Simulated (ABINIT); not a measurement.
# Selenium (P3_121, 3 atoms a cell): G0W0 with and without spin-orbit coupling

Is the spin-orbit change of the gap of Selenium (P3_121, 3 atoms a cell) the same in DFT and in GW?

Method: PBE and many-body steps on it, plane waves, in ABINIT 10.8.3.

**The experiments to reproduce.**

- Gap 1.68 eV: quasiparticle gap from dI/dV; STS; 78 K; film (ultrathin trigonal Se film on Te film) (“Selenium / Tellurium Two-Dimensional Structures: from Isovalent Se Dopants in Te to Atomically Thin Se Films”, 2023, arxiv:2307.02723).

- Gap 1.95 ± 0.04 eV: optical gap from Tauc plot, consistent with EQE derivative; UV-vis absorption; film (evaporated film annealed at 200 C for 2 min) (“Ultrathin high band gap solar cells with improved efficiencies from the world’s oldest photovoltaic material”, 2017, pmc:5613033).

## Step 1: The structure

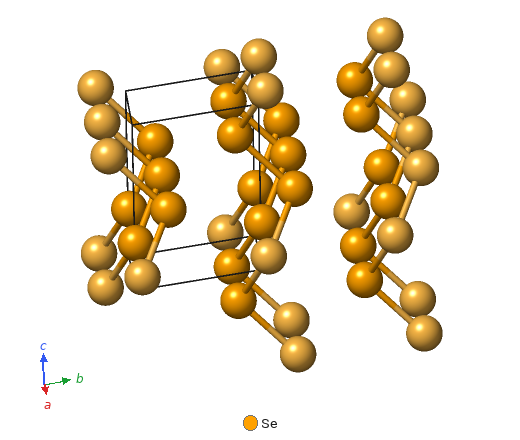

The cell as given, slightly off an axis (selenium orange). 2×2×1 cells are drawn. Some periodic images of atoms are drawn too.

The cell and positions come from the Crystallography Open Database and are kept as given unless a step says otherwise.

## Step 2: Empty states on the mesh, 3×3×2 mesh, 119 bands

This step: ABINIT 10.8.3; DFT, PBE, plane waves, norm-conserving pseudopotentials.

The sums over transitions need many empty states on a uniform mesh; this step solves for them.

File run.abi:

```
acell 3*1.0 Angstrom
rprim 
  4.366199999998 0.000000000000 0.000000000000
  -2.183099999999 3.781240118002 0.000000000000
  0.000000000000 0.000000000000 4.953600000000
ntypat 1
znucl 34
natom 3
typat 1 1 1
xred 
  0.225400000000 0.000000000000 0.333333333333
  0.000000000000 0.225400000000 0.666666666667
  0.774600000000 0.774600000000 -0.000000000000
pp_dirpath "pseudos"
pseudos "Se.upf"
ecut 48
ngkpt 3 3 2
nshiftk 1
shiftk 0 0 0
kptopt 1
chksymbreak 0
iscf -2
irdden 1
istwfk *1
nband 119
nbdbuf 10
tolwfr 1e-09
nstep 60
prtvol 0
indata_prefix "in"
outdata_prefix "out"
tmpdata_prefix "tmp"
```

Command:

```console
$ OMP_NUM_THREADS=2 mpirun -n 6 abinit run.abi > log
```

Numbers of over 12 decimals in the logs are rounded to 6 here.

Log:

```text
.Version 10.8.3 of ABINIT. v10.8.2 released Aug 2026.

 Symmetries : space group P3_1 2 1 (#152); Bravais hP (primitive hexag.)
[... echo of the input left out ...]
== DATASET  1 ==================================================================
-   mpi_nproc: 6, omp_nthreads: 2 (-1 if OMP is not activated)

--- !DatasetInfo
iteration_state: {dtset: 1, }
dimensions: {natom: 3, nkpt: 6, mband: 119, nsppol: 1, nspinor: 1, nspden: 1, mpw: 8799, }
cutoff_energies: {ecut:  48.0, pawecutdg:  -1.0, }
[...]
1.66093    1.66093    1.71069    1.74356    1.79833    1.79833    1.80940    1.80940
   1.83407    1.83706    1.84668    1.84668    1.84903    1.88818    1.88819    1.88974
   2.05291    2.05293    2.10790    2.10823    2.11907    2.14223    2.14606
 prteigrs : prtvol=0 or 1, do not print more k-points.

== END DATASET(S) ==============================================================
================================================================================

 -outvars: echo values of variables after computation  --------
            nband         119
             nkpt           6
          spgroup         152
 [... the other variables as echoed above ...]

 Calculation completed.
```

Elapsed: 20 s, on 6 MPI ranks of Arm Neoverse V2, shared host; peak memory 0.6 GiB; 3 min of CPU time.

Numbers from this step:

| Quantity | Value |
| --- | --- |
| gap | 1.261 eV |
| k of the valence top | 0.3333, 0.3333, 0.5 |
| k of the conduction bottom | 0.3333, 0.3333, 0.5 |
| least direct gap | 1.261 eV |
| k points computed | 6 |
| lowest point of the top converged band, above the valence top | 45.70 eV |

On this mesh the gap is 1.261 eV.

The density comes from a self-consistent run that is not shown.

## Step 3: Screening, 3×3×2 mesh, 109 bands, screening to 119.7 eV

The RPA dielectric matrix is built and inverted for each q.

This step: RPA screening on PBE, plane waves, norm-conserving pseudopotentials.

Changes to run.abi since step 2:

```diff
@@ -21,10 +21,11 @@
 chksymbreak 0
-iscf -2
-irdden 1
 istwfk *1
-nband 119
-nbdbuf 10
-tolwfr 1e-09
-nstep 60
-prtvol 0
+occopt 1
+irdwfk 1
+optdriver 3
+nband 109
+ecuteps 4.4
+inclvkb 0
+awtr 1
+symchi 1
 indata_prefix "in"
```

Command:

```console
$ OMP_NUM_THREADS=1 mpirun -n 16 abinit run.abi > log
```

Log:

```text
.Version 10.8.3 of ABINIT. v10.8.2 released Aug 2026.

 Symmetries : space group P3_1 2 1 (#152); Bravais hP (primitive hexag.)
[... echo of the input left out ...]
== DATASET  1 ==================================================================
-   mpi_nproc: 16, omp_nthreads: 1 (-1 if OMP is not activated)

--- !DatasetInfo
iteration_state: {dtset: 1, }
dimensions: {natom: 3, nkpt: 6, mband: 109, nsppol: 1, nspinor: 1, nspden: 1, mpw: 8799, }
cutoff_energies: {ecut:  48.0, pawecutdg:  -1.0, }
electrons: {nelect:   7.20000000E+01, charge:   0.00000000E+00, occopt:   1.00000000E+00, tsmear:   1.00000000E-02, }

 SCREENING: Calculation of the susceptibility and dielectric matrices

 Based on a program developped by R.W. Godby, V. Olevano, G. Onida, and L. Reining.
 Incorporated in ABINIT by V. Olevano, G.-M. Rignanese, and M. Torrent.
.Using double precision arithmetic ; gwpc =  8

[... cell and pseudopotentials left out ...]
--------------------------------------------------------------------------------

 ==== K-mesh for the wavefunctions ====
 Number of points in the irreducible wedge :     6
[... list of points left out ...]
 Together with  6 symmetry operations and time-reversal symmetry
 yields    18 points in the full Brillouin Zone.

 ==== Q-mesh for the screening function ====
 Number of points in the irreducible wedge :     6
[... list of points left out ...]
 Together with  6 symmetry operations and time-reversal symmetry
 yields    18 points in the full Brillouin Zone.

 setmesh: FFT mesh size selected  =    36x   36x   45
          total number of points  =        58320

 vcoul_init : cutoff-mode = AUXILIARY_FUNCTION
 q-points for optical limit:   1
     1)      0.000010    0.000020    0.000030

- screening: taking advantage of time-reversal symmetry
- Maximum band index for partially occupied states nbvw = 36
- Remaining bands to be divided among processors   nbcw = 73
- Number of bands treated by each node ~4

 Number of electrons calculated from density =   72.0000; Expected =   72.0000
 average of density, n =  0.130460
 r_s =    1.2231
 omega_plasma =   34.8413 [eV]

 calculating chi0 at frequencies [eV] :
  1    0.000000E+00    0.000000E+00
  2    0.000000E+00    3.484128E+01

--------------------------------------------------------------------------------
  q-point number  1        q = ( 0.000000, 0.000000, 0.000000) [r.l.u.]
--------------------------------------------------------------------------------
[... chi0 elements left out ...]
 For q-point:  0.000010 0.000020 0.000030
  dielectric constant =  19.3202
  dielectric constant without local fields =  22.1024

  Average fulfillment of the sum rule on Im[epsilon] for q-point    1 :     26.02  [%]
[... wings left out ...]
  q-point number  2        q = ( 0.333333, 0.000000, 0.000000) [r.l.u.]
--------------------------------------------------------------------------------
[... chi0 elements left out ...]
  Average fulfillment of the sum rule on Im[epsilon] for q-point    2 :     28.69  [%]

 [... 4 further q-points ...]
```

Run time: 13 s. Hardware: 16 MPI ranks; peak memory 5.1 GiB.

Numbers from this step:

- ε∞ with local fields, on this mesh, along the program's q direction: 19.32
- the same without local fields: 22.10
- plasma frequency: 34.84 eV
- plane waves in the screening matrix: 237

Local fields lower ε∞ by 13 %. On a Γ-centred mesh this coarse the value itself is usually too large, while a short band sum pulls it down.

## Step 4: Scalar-relativistic

The self-energy is evaluated for the states that the input lists, and the levels follow from it, in one-shot runs by the linearised quasiparticle equation.

This step: G0W0 on PBE, plane waves, norm-conserving pseudopotentials.

Changes to run.abi since step 3:

```diff
@@ -24,8 +24,17 @@
 irdwfk 1
-optdriver 3
+optdriver 4
 nband 109
+gwcalctyp 0
+ecutsigx 48
+symsigma 1
+nkptgw 2
+kptgw 
+  0.3333333333 0.3333333333 0.5000000000
+  0.0000000000 0.0000000000 0.0000000000
+bdgw 
+  35 39
+  34 38
 ecuteps 4.4
-inclvkb 0
-awtr 1
-symchi 1
+irdscr 1
+ppmodel 1
 indata_prefix "in"
```

Log:

```text
.Version 10.8.3 of ABINIT. v10.8.2 released Aug 2026.

 Symmetries : space group P3_1 2 1 (#152); Bravais hP (primitive hexag.)
[... echo of the input left out ...]
== DATASET  1 ==================================================================
-   mpi_nproc: 16, omp_nthreads: 1 (-1 if OMP is not activated)

--- !DatasetInfo
iteration_state: {dtset: 1, }
dimensions: {natom: 3, nkpt: 6, mband: 109, nsppol: 1, nspinor: 1, nspden: 1, mpw: 8799, }
cutoff_energies: {ecut:  48.0, pawecutdg:  -1.0, }
electrons: {nelect:   7.20000000E+01, charge:   0.00000000E+00, occopt:   1.00000000E+00, tsmear:   1.00000000E-02, }

 SIGMA: Calculation of the GW corrections

 Based on a program developped by R.W. Godby, V. Olevano, G. Onida, and L. Reining.
 Incorporated in ABINIT by V. Olevano, G.-M. Rignanese, and M. Torrent.
.Using double precision arithmetic ; gwpc =  8

[... cell and pseudopotentials left out ...]
--------------------------------------------------------------------------------

 ==== K-mesh for the wavefunctions ====
 Number of points in the irreducible wedge :     6
[... list of points left out ...]
 Together with  6 symmetry operations and time-reversal symmetry
 yields    18 points in the full Brillouin Zone.

 ==== Q-mesh for screening function ====
 Number of points in the irreducible wedge :     6
[... list of points left out ...]
 Together with  6 symmetry operations and time-reversal symmetry
 yields    18 points in the full Brillouin Zone.

 vcoul_init : cutoff-mode = AUXILIARY_FUNCTION
 q-points for optical limit:   1
     1)      0.000010    0.000020    0.000030
 setmesh: FFT mesh size selected  =    45x   45x   60
          total number of points  =       121500

 Number of electrons calculated from density =   72.0000; Expected =   72.0000
 average of density, n =  0.130460
 r_s =    1.2231
 omega_plasma =   34.8413 [eV]

 === KS Band Gaps ===
  >>>> For spin  1
   Minimum direct gap =   1.2613 [eV], located at k-point      :   0.3333  0.3333  0.5000
   Fundamental gap    =   1.2613 [eV], Top of valence bands at :   0.3333  0.3333  0.5000
                                       Bottom of conduction at :   0.3333  0.3333  0.5000
 SIGMA fundamental parameters:
 PLASMON POLE MODEL  1
 number of plane-waves for SigmaX                 8795
 number of plane-waves for SigmaC and W            237
 number of plane-waves for wavefunctions          8795
 number of bands                                   109
 number of independent spin polarizations            1
 number of spinorial components                      1
 number of k-points in IBZ                           6
 number of q-points in IBZ                           6
 number of symmetry operations                       6
 number of k-points in BZ                           18
 number of q-points in BZ                           18
 number of frequencies for dSigma/dE                 9
 frequency step for dSigma/dE [eV]                0.25
 number of omega for Sigma on real axis              0
 max omega for Sigma on real axis  [eV]           0.00
 zcut for avoiding poles [eV]                     0.10

 EPSILON^-1 parameters (SCR file):
 dimension of the eps^-1 matrix on file            237
 dimension of the eps^-1 matrix used               237
 number of plane-waves for wavefunctions          8795
 number of bands                                   109
 number of q-points in IBZ                           6
 number of frequencies                               2
 number of real frequencies                          1
 number of imag frequencies                          1

 matrix elements of self-energy operator (all in [eV])

 Perturbative Calculation

--- !SelfEnergy_ee
iteration_state: {dtset: 1, }
kpoint     : [   0.333,    0.333,    0.500, ]
spin       : 1
KS_gap     :    1.261
QP_gap     :    1.883
Delta_QP_KS:    0.622
data: !SigmaeeData |
     Band     E0 <VxcDFT>   SigX SigC(E0)      Z dSigC/dE  Sig(E)    E-E0       E
       35   4.066 -14.648 -16.592   1.943   0.788  -0.270 -14.649  -0.000   4.066
       36   4.066 -14.648 -16.592   1.943   0.788  -0.270 -14.649  -0.000   4.066
       37   5.327 -14.106  -9.981  -3.339   0.792  -0.262 -13.484   0.622   5.949
       38   7.003 -14.217  -9.622  -3.645   0.789  -0.268 -13.468   0.749   7.753
       39   7.003 -14.217  -9.622  -3.645   0.789  -0.268 -13.468   0.749   7.753

--- !SelfEnergy_ee
iteration_state: {dtset: 1, }
kpoint     : [   0.000,    0.000,    0.000, ]
spin       : 1
KS_gap     :    2.305
QP_gap     :    3.092
Delta_QP_KS:    0.788
data: !SigmaeeData |
     Band     E0 <VxcDFT>   SigX SigC(E0)      Z dSigC/dE  Sig(E)    E-E0       E
       34   2.240 -13.220 -16.290   2.781   0.774  -0.292 -13.444  -0.224   2.016
       35   2.240 -13.220 -16.290   2.781   0.774  -0.292 -13.444  -0.224   2.016
       36   3.873 -14.182 -16.767   2.455   0.782  -0.278 -14.284  -0.101   3.771
       37   6.177 -14.122  -9.739  -3.514   0.790  -0.266 -13.436   0.686   6.864
       38   6.177 -14.122  -9.739  -3.514   0.790  -0.266 -13.436   0.686   6.864

== END DATASET(S) ==============================================================
================================================================================

 -outvars: echo values of variables after computation  --------
           etotal      0.0000000000E+00
            nband         109
             nkpt           6
          spgroup         152
 [... the other variables as echoed above ...]

 Calculation completed.
```

The job ended after 3.8 s (16 MPI ranks; peak memory 2.5 GiB).

This step gave:

| Property | Result |
| --- | --- |
| G0W0 gap on the points computed | 1.883 eV |
| starting gap on the mesh | 1.261 eV |
| k of the valence top | 0.3333, 0.3333, 0.5 |
| k of the conduction bottom | 0.3333, 0.3333, 0.5 |
| Z at the valence top | 0.788 |
| Z at the conduction bottom | 0.792 |
| least direct G0W0 gap on the computed points | 1.883 eV |

The gap on the mesh goes from 1.26 eV to 1.88 eV, a correction of +0.62 eV.

## Step 5: Empty states on the mesh, 3×3×2 mesh, 238 bands

This step: DFT, PBE with spin-orbit coupling, plane waves, norm-conserving pseudopotentials.

Changes to run.abi since step 4:

```diff
@@ -16,2 +16,3 @@
 ecut 48
+nspinor 2
 ngkpt 3 3 2
@@ -21,20 +22,10 @@
 chksymbreak 0
+iscf -2
+irdden 1
 istwfk *1
-occopt 1
-irdwfk 1
-optdriver 4
-nband 109
-gwcalctyp 0
-ecutsigx 48
-symsigma 1
-nkptgw 2
-kptgw 
-  0.3333333333 0.3333333333 0.5000000000
-  0.0000000000 0.0000000000 0.0000000000
-bdgw 
-  35 39
-  34 38
-ecuteps 4.4
-irdscr 1
-ppmodel 1
+nband 238
+nbdbuf 20
+tolwfr 1e-09
+nstep 60
+prtvol 0
 indata_prefix "in"
```

Command:

```console
$ OMP_NUM_THREADS=2 mpirun -n 6 abinit run.abi > log
```

Log:

```text
.Version 10.8.3 of ABINIT. v10.8.2 released Aug 2026.

 Symmetries : space group P3_1 2 1 (#152); Bravais hP (primitive hexag.)
[... echo of the input left out ...]
== DATASET  1 ==================================================================
-   mpi_nproc: 6, omp_nthreads: 2 (-1 if OMP is not activated)

--- !DatasetInfo
iteration_state: {dtset: 1, }
dimensions: {natom: 3, nkpt: 6, mband: 238, nsppol: 1, nspinor: 2, nspden: 1, mpw: 8799, }
cutoff_energies: {ecut:  48.0, pawecutdg:  -1.0, }
[...]
1.84913    1.84913    1.88811    1.88811    1.88847    1.88847    1.88982    1.88982
   2.05235    2.05238    2.05365    2.05367    2.10789    2.10801    2.10831    2.10877
   2.11900    2.11941    2.14179    2.14374    2.14688    2.14754
 prteigrs : prtvol=0 or 1, do not print more k-points.

== END DATASET(S) ==============================================================
================================================================================

 -outvars: echo values of variables after computation  --------
            nband         238
             nkpt           6
          spgroup         152
 [... the other variables as echoed above ...]

 Calculation completed.
```

Wall time 2.2 min (6 MPI ranks); peak memory 0.9 GiB.

This step gave:

```yaml
gap: 1.137 eV
k_of_the_valence_top: 0.3333, 0.3333, 0.5
k_of_the_conduction_bottom: 0.3333, 0.3333, 0.5
least_direct_gap: 1.137 eV
k_points_computed: 6
lowest_point_of_the_top_converged_band_above_the_valence_top: 45.57 eV
```

On this mesh the gap is 1.137 eV.

The density comes from a self-consistent run that is not shown, made with spin-orbit coupling and fully relativistic files.

## Step 6: Screening, 3×3×2 mesh, 218 bands, screening to 119.7 eV

This step: RPA screening on PBE with spin-orbit coupling, plane waves, norm-conserving pseudopotentials.

Changes to run.abi since step 5:

```diff
@@ -22,10 +22,11 @@
 chksymbreak 0
-iscf -2
-irdden 1
 istwfk *1
-nband 238
-nbdbuf 20
-tolwfr 1e-09
-nstep 60
-prtvol 0
+occopt 1
+irdwfk 1
+optdriver 3
+nband 218
+ecuteps 4.4
+inclvkb 0
+awtr 1
+symchi 1
 indata_prefix "in"
```

Command:

```console
$ OMP_NUM_THREADS=1 mpirun -n 16 abinit run.abi > log
```

Log:

```text
.Version 10.8.3 of ABINIT. v10.8.2 released Aug 2026.

 Symmetries : space group P3_1 2 1 (#152); Bravais hP (primitive hexag.)
[... echo of the input left out ...]
== DATASET  1 ==================================================================
-   mpi_nproc: 16, omp_nthreads: 1 (-1 if OMP is not activated)

--- !DatasetInfo
iteration_state: {dtset: 1, }
dimensions: {natom: 3, nkpt: 6, mband: 218, nsppol: 1, nspinor: 2, nspden: 1, mpw: 8799, }
cutoff_energies: {ecut:  48.0, pawecutdg:  -1.0, }
electrons: {nelect:   7.20000000E+01, charge:   0.00000000E+00, occopt:   1.00000000E+00, tsmear:   1.00000000E-02, }

 SCREENING: Calculation of the susceptibility and dielectric matrices

 Based on a program developped by R.W. Godby, V. Olevano, G. Onida, and L. Reining.
 Incorporated in ABINIT by V. Olevano, G.-M. Rignanese, and M. Torrent.
.Using double precision arithmetic ; gwpc =  8

[... cell and pseudopotentials left out ...]
--------------------------------------------------------------------------------

 ==== K-mesh for the wavefunctions ====
 Number of points in the irreducible wedge :     6
[... list of points left out ...]
 Together with  6 symmetry operations and time-reversal symmetry
 yields    18 points in the full Brillouin Zone.

 ==== Q-mesh for the screening function ====
 Number of points in the irreducible wedge :     6
[... list of points left out ...]
 Together with  6 symmetry operations and time-reversal symmetry
 yields    18 points in the full Brillouin Zone.

 setmesh: FFT mesh size selected  =    36x   36x   45
          total number of points  =        58320

 vcoul_init : cutoff-mode = AUXILIARY_FUNCTION
 q-points for optical limit:   1
     1)      0.000010    0.000020    0.000030

- screening: taking advantage of time-reversal symmetry
- Maximum band index for partially occupied states nbvw = 72
- Remaining bands to be divided among processors   nbcw = 146
- Number of bands treated by each node ~9

 Number of electrons calculated from density =   72.0000; Expected =   72.0000
 average of density, n =  0.130460
 r_s =    1.2231
 omega_plasma =   34.8413 [eV]

 calculating chi0 at frequencies [eV] :
  1    0.000000E+00    0.000000E+00
  2    0.000000E+00    3.484128E+01

--------------------------------------------------------------------------------
  q-point number  1        q = ( 0.000000, 0.000000, 0.000000) [r.l.u.]
--------------------------------------------------------------------------------
[... chi0 elements left out ...]
 For q-point:  0.000010 0.000020 0.000030
  dielectric constant =  19.9402
  dielectric constant without local fields =  22.7537

  Average fulfillment of the sum rule on Im[epsilon] for q-point    1 :     26.02  [%]
[... wings left out ...]
  q-point number  2        q = ( 0.333333, 0.000000, 0.000000) [r.l.u.]
--------------------------------------------------------------------------------
[... chi0 elements left out ...]
  Average fulfillment of the sum rule on Im[epsilon] for q-point    2 :     28.76  [%]

 [... 4 further q-points ...]
```

Wall time 2.1 min (16 MPI ranks); peak memory 17 GiB; 34 min of CPU time.

Numbers from this step:

```yaml
eps_infinity_with_local_fields_on_this_mesh_along_the_program_s_q_direction: 19.94
the_same_without_local_fields: 22.75
plasma_frequency: 34.84 eV
plane_waves_in_the_screening_matrix: 237
```

(Part 1 of 2 ends here.)

[Paths, hosts, dates, memory and timing lines, banners, echoed tables and standing remarks are left out of the program output.]

[Logs are printed without paths, hosts, clocks, repeated set-up lines and the standing remarks that a program may print on its own settings, such as how far it seeks lower states.]

[Runs of the session that timed out or met a known fault of the program may be left out.]

[Hosts, paths, dates, database ids (printed as entryN), source tags and the programs' standing remarks are cut or masked in the printed files.]

[G0W0 gaps are taken among the corrected bands and points alone; a level outside them can change the order at an edge.]

[Where the unnamed code stands beside ABINIT at settings called matched, ABINIT's density can come from a denser mesh and the files from another edition; pairs whose starting gaps differed by over 0.03 eV were left out, so agreement reads better than it is.]
